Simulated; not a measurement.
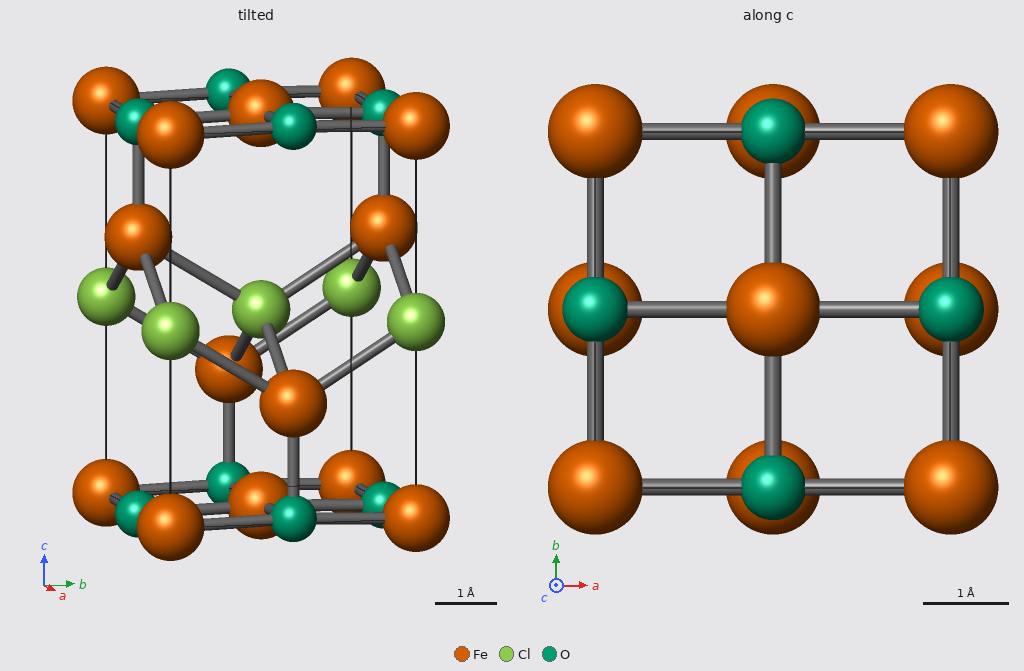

Crystal structure, ball-and-stick style, seen slightly off an axis and along the c axis. The conventional unit cell is drawn as a box. Cell: a = 4.22 Å, b = 4.22 Å, c = 6.58 Å, α = 90.00°, β = 90.00°, γ = 90.00°.

Provenance: a structure type filled with these elements by a generator (whether the compound takes this form wasn't checked). Earlier steps of the study, as a rule a relaxation of our own, may have changed the cell and positions, so they can lie some per cent off the listed ones. It went into a calculation with the program.

Q: What can be read from this drawing?

A: Its composition is Fe$_{2}$ClO. The structure has P4/nmm (No. 129) symmetry and a primitive tetragonal lattice. The cell has 8 atoms, namely 4 Fe, 2 Cl, 2 O. The Cl atoms are each bonded to four Fe in a distorted tetrahedral arrangement at about 2.5 Å. Each O is bonded to five Fe in a distorted square pyramidal arrangement at about 1.9 to 2.1 Å. Fe takes two kinds of site: 2a with four O in a square planar arrangement at about 2.1 Å; 2c with four Cl and one O (about 2.5 Å to Cl, 1.9 Å to O). The bonds build a three-dimensional framework.

Method used: unnamed code, DFT PBE, scalar-relativistic, plane waves, PAW. It ran with a kinetic-energy cutoff of 420 eV, a 10×10×6 sampling of the Brillouin zone, Gaussian smearing of 0.1 eV, collinear spins.

Q: Which atoms carry magnetic moments in this run, and how do they order?

A: The state reached is ferromagnetic. Sizes: Fe 2.9 to 3.1 μB; net moment 13.8 μB in the run's cell of 8 atoms.

Q: What is the electronic character?

A: A metal: bands cross the Fermi level.

Q: What charge does Bader's analysis assign to each element?

A: Fe +0.92 to +1.03 e; Cl -0.67 e; O -1.28 e.

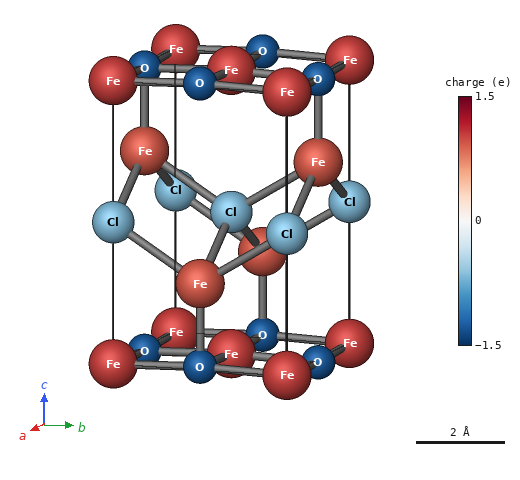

The atoms coloured by those charges. The run's cell of 8 atoms is drawn.

Q: Can this geometry be taken as optimised?

A: Yes. All forces vanish to within 0.01 eV/Å. The pressure is 0.0 GPa, close to zero.

The run behind this (8 atoms in its input, 3 SCF iterations) took 3.7 min on one thread of AMD EPYC 7B13 (Zen 3), with a peak memory of 1.1 GiB. Command: `dft run input.yaml --threads 1 --pin off --max-ram 2560MiB --backend cpu --events-out ev --progress --plain --runs-dir out`. The host was shared, and the program was a development build.
